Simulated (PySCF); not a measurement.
# C2H3N (isocyanomethane) at BLYP/def2-SVPD

What is the vertical ionisation energy of C2H3N (isocyanomethane) at BLYP/def2-SVPD? 

The results are computed with PySCF 2.14.0.

2 further runs of the same task are left out: 1 that didn't finish, 1 set aside as unsound or not needed.

**Measured values to compare with.**

NIST CCCBDB quotes, for the gas: dipole moment 3.85 D.

The results are compared with them further down.

### Step 1. Starting point

C2H3N: 6 atoms, total charge 0, spin state singlet. As SMILES, `[C-]#[N+]C`. Geometry: relaxed at PBE0-D4/def2-TZVP.

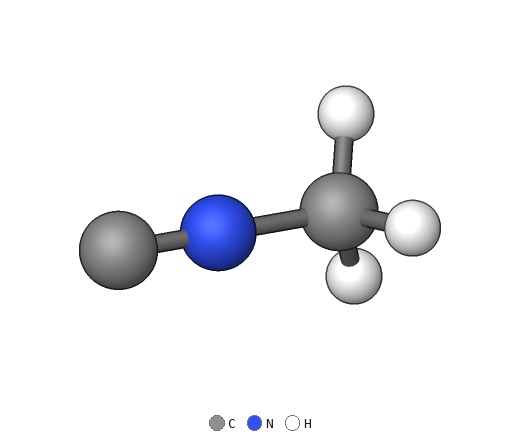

Viewed from a chosen angle; carbon grey, nitrogen blue, hydrogen white.

### Step 2. A single-point energy at BLYP/def2-SVPD

Contents of run.py:

```python
from pyscf import gto, dft

molecule = gto.M(
    atom=[
    ('C', (0.799440, -1.723200, 0.884040)),
    ('N', (0.355210, -0.765800, 0.392860)),
    ('C', (-0.182520, 0.393390, -0.201820)),
    ('H', (-1.130780, 0.156250, -0.686030)),
    ('H', (0.510850, 0.783150, -0.948300)),
    ('H', (-0.352210, 1.156210, 0.559240)),
],
    charge=0,
    basis='def2-svpd',
    max_memory=1860,
    spin=0,
    verbose=4,
)

mf = dft.RKS(molecule, xc='blyp')
mf.grids.level = 5
mf.conv_tol = 1e-10
mf.kernel()
if not mf.converged:
    mf = mf.newton().run(mf.mo_coeff, mf.mo_occ)

etot = mf.e_tot
print('Final energy', etot)
```

Launch:

```
$ OMP_NUM_THREADS=1 python run.py
```

Standard output:

```text
PySCF version 2.14.0

[INPUT] num. atoms = 6
[INPUT] num. electrons = 22
[INPUT] charge = 0
[INPUT] spin (= nelec alpha-beta = 2S) = 0
[INPUT] symmetry False subgroup None
[INPUT] Mole.unit = angstrom
[INPUT] Symbol           X                Y                Z      unit          X                Y                Z       unit  Magmom
[INPUT]  1 C      0.799440000000  -1.723200000000   0.884040000000 AA    1.510722653022  -3.256376057851   1.670593483160 Bohr   0.0
[INPUT]  2 N      0.355210000000  -0.765800000000   0.392860000000 AA    0.671249616707  -1.447152266192   0.742397805297 Bohr   0.0
[INPUT]  3 C     -0.182520000000   0.393390000000  -0.201820000000 AA   -0.344912812256   0.743399360143  -0.381384526460 Bohr   0.0
[INPUT]  4 H     -1.130780000000   0.156250000000  -0.686030000000 AA   -2.136864507136   0.295269706963  -1.296408813235 Bohr   0.0
[INPUT]  5 H      0.510850000000   0.783150000000  -0.948300000000 AA    0.965366590734   1.479939014453  -1.792027283925 Bohr   0.0
[INPUT]  6 H     -0.352210000000   1.156210000000   0.559240000000 AA   -0.665580438333   2.184920242483   1.056810437902 Bohr   0.0

nuclear repulsion = 60.3515969435385
number of shells = 36
number of NR pGTOs = 120
number of NR cGTOs = 84
basis = def2-svpd
ecp = {}

******** <class 'pyscf.dft.rks.RKS'> ********
method = RKS
initial guess = minao
damping factor = 0
level_shift factor = 0
DIIS = <class 'pyscf.scf.diis.CDIIS'>
diis_start_cycle = 1
diis_space = 8
diis_damp = 0
SCF conv_tol = 1e-10
SCF conv_tol_grad = None
SCF max_cycles = 50
direct_scf = True
direct_scf_tol = 1e-13
XC library pyscf.dft.libxc version 7.0.0
    S. Lehtola, C. Steigemann, M. J.T. Oliveira, and M. A.L. Marques.,  SoftwareX 7, 1–5 (2018)
XC functionals = blyp
    A. D. Becke.,  Phys. Rev. A 38, 3098 (1988)
    C. Lee, W. Yang, and R. G. Parr.,  Phys. Rev. B 37, 785 (1988)
    B. Miehlich, A. Savin, H. Stoll, and H. Preuss.,  Chem. Phys. Lett. 157, 200 (1989)
radial grids:
    Treutler-Ahlrichs [JCP 102, 346 (1995); DOI:10.1063/1.469408] (M4) radial grids

becke partition: Becke, JCP 88, 2547 (1988); DOI:10.1063/1.454033
pruning grids: <function nwchem_prune>
grids dens level: 5
symmetrized grids: False
atomic radii adjust function: <function treutler_atomic_radii_adjust>
small_rho_cutoff = 0
Set gradient conv threshold to 1e-05
Initial guess from minao.
tot grids = 198696
init E= -132.762120085182
  HOMO = -0.320924724400317  LUMO = -0.0510023806284976  gap/eV = 7.34496
cycle= 1 E= -132.555487615877  delta_E= 0.207  |g|= 0.269  |ddm|= 3.46
  HOMO = -0.192742867867871  LUMO = -0.00647870172504872  gap/eV = 5.06851
cycle= 2 E= -132.543390062539  delta_E= 0.0121  |g|= 0.334  |ddm|= 0.907
  HOMO = -0.259898237206577  LUMO = -0.00888716711206347  gap/eV = 6.83036
cycle= 3 E= -132.567493659994  delta_E= -0.0241  |g|= 0.201  |ddm|= 0.494
  HOMO = -0.254716871284716  LUMO = -0.0124402718430169  gap/eV = 6.59268
cycle= 4 E= -132.575934810766  delta_E= -0.00844  |g|= 0.0356  |ddm|= 0.149
  HOMO = -0.252746389981379  LUMO = -0.00932703507968801  gap/eV = 6.62378
cycle= 5 E= -132.576235951716  delta_E= -0.000301  |g|= 0.00396  |ddm|= 0.036
  HOMO = -0.252825001415209  LUMO = -0.00931172071873568  gap/eV = 6.62633
cycle= 6 E= -132.576239080553  delta_E= -3.13e-06  |g|= 0.00165  |ddm|= 0.00614
  HOMO = -0.253018206948421  LUMO = -0.00940645097100487  gap/eV = 6.62901
cycle= 7 E= -132.576239693357  delta_E= -6.13e-07  |g|= 0.000393  |ddm|= 0.00198
  HOMO = -0.252962672043809  LUMO = -0.00938915333910239  gap/eV = 6.62797
cycle= 8 E= -132.57623973764  delta_E= -4.43e-08  |g|= 3.8e-06  |ddm|= 0.000455
  HOMO = -0.252963167550473  LUMO = -0.00938919546328673  gap/eV = 6.62799
cycle= 9 E= -132.576239737644  delta_E= -3.47e-12  |g|= 6.74e-07  |ddm|= 9.2e-06
  HOMO = -0.252963094456049  LUMO = -0.00938918516213607  gap/eV = 6.62798
Extra cycle  E= -132.576239737643  delta_E= 5.12e-13  |g|= 8.71e-07  |ddm|= 1.8e-06
converged SCF energy = -132.576239737643
Final energy -132.57623973764322
```

Run time: 8.4 s. Hardware: 1 thread of Arm Neoverse V2, shared host; peak memory 0.4 GiB.

### Step 3. The doublet cation at the same level

run.py: that of step 2 with these lines changed.

```diff
@@ -2,3 +2,3 @@
 
-molecule = gto.M(
+mol = gto.M(
     atom=[
@@ -11,10 +11,10 @@
 ],
-    charge=0,
+    spin=1,
     basis='def2-svpd',
+    verbose=4,
     max_memory=1860,
-    spin=0,
-    verbose=4,
+    charge=1,
 )
 
-mf = dft.RKS(molecule, xc='blyp')
+mf = dft.UKS(mol, xc='blyp')
 mf.grids.level = 5
@@ -25,3 +25,3 @@
 
-etot = mf.e_tot
-print('Final energy', etot)
+e_final = mf.e_tot
+print(f'total energy: {e_final:.8f} hartree')
```

Launch:

```
$ OMP_NUM_THREADS=1 python run.py
```

Standard output:

```text
PySCF version 2.14.0

[INPUT] num. atoms = 6
[INPUT] num. electrons = 21
[INPUT] charge = 1
[INPUT] spin (= nelec alpha-beta = 2S) = 1
[INPUT] symmetry False subgroup None
[INPUT] Mole.unit = angstrom
[INPUT] Symbol           X                Y                Z      unit          X                Y                Z       unit  Magmom
[INPUT]  1 C      0.799440000000  -1.723200000000   0.884040000000 AA    1.510722653022  -3.256376057851   1.670593483160 Bohr   0.0
[INPUT]  2 N      0.355210000000  -0.765800000000   0.392860000000 AA    0.671249616707  -1.447152266192   0.742397805297 Bohr   0.0
[INPUT]  3 C     -0.182520000000   0.393390000000  -0.201820000000 AA   -0.344912812256   0.743399360143  -0.381384526460 Bohr   0.0
[INPUT]  4 H     -1.130780000000   0.156250000000  -0.686030000000 AA   -2.136864507136   0.295269706963  -1.296408813235 Bohr   0.0
[INPUT]  5 H      0.510850000000   0.783150000000  -0.948300000000 AA    0.965366590734   1.479939014453  -1.792027283925 Bohr   0.0
[INPUT]  6 H     -0.352210000000   1.156210000000   0.559240000000 AA   -0.665580438333   2.184920242483   1.056810437902 Bohr   0.0

nuclear repulsion = 60.3515969435385
number of shells = 36
number of NR pGTOs = 120
number of NR cGTOs = 84
basis = def2-svpd
ecp = {}

[... 39 lines left out ...]
WARN: beta  nocc = 10  HOMO -0.555776038189734 >= LUMO -0.555772769138381
[... 1 line left out ...]
WARN: HOMO -0.555776038189734 >= LUMO -0.555772769138381
[... 50 lines left out ...]
converged SCF energy = -132.169583950706  <S^2> = 0.77063704  2S+1 = 2.0205317
total energy: -132.16958395 hartree
```

Wall time 19 s (1 thread of Arm Neoverse V2, shared host); peak memory 0.42 GiB.

### Step 4. What came out

At BLYP/def2-SVPD:

| quantity | value |
| --- | --- |
| singlet C2H3N: total energy | -132.57624 Eh |
| singlet C2H3N: dipole moment | 3.96 D |
| singlet C2H3N: HOMO energy | -6.88 eV |
| singlet C2H3N: LUMO energy | -0.26 eV |
| singlet C2H3N: HOMO–LUMO gap | 6.63 eV |
| doublet cation: total energy | -132.16958 Eh |
| doublet cation: HOMO energy (highest over α and β) | -15.65 eV |
| doublet cation: LUMO energy (lowest over α and β) | -14.84 eV |
| doublet cation: ⟨S²⟩ | 0.771 |
| vertical ionisation energy (to the doublet cation) | 11.066 eV |

**Reading.** Removing an electron at fixed nuclei costs 11.07 eV (255 kcal/mol). −ε(HOMO) before ionisation, 6.88 eV, is 4.18 eV below this ionisation energy. At BLYP/def2-SVPD: The measured dipole moment is 3.85 D (NIST CCCBDB); the computed value is 0.11 D (2.7 %) too high. Mulliken charges (doublet cation) run from -0.11 on H4 to +1.03 on C3; in a basis this large or diffuse they mean little.
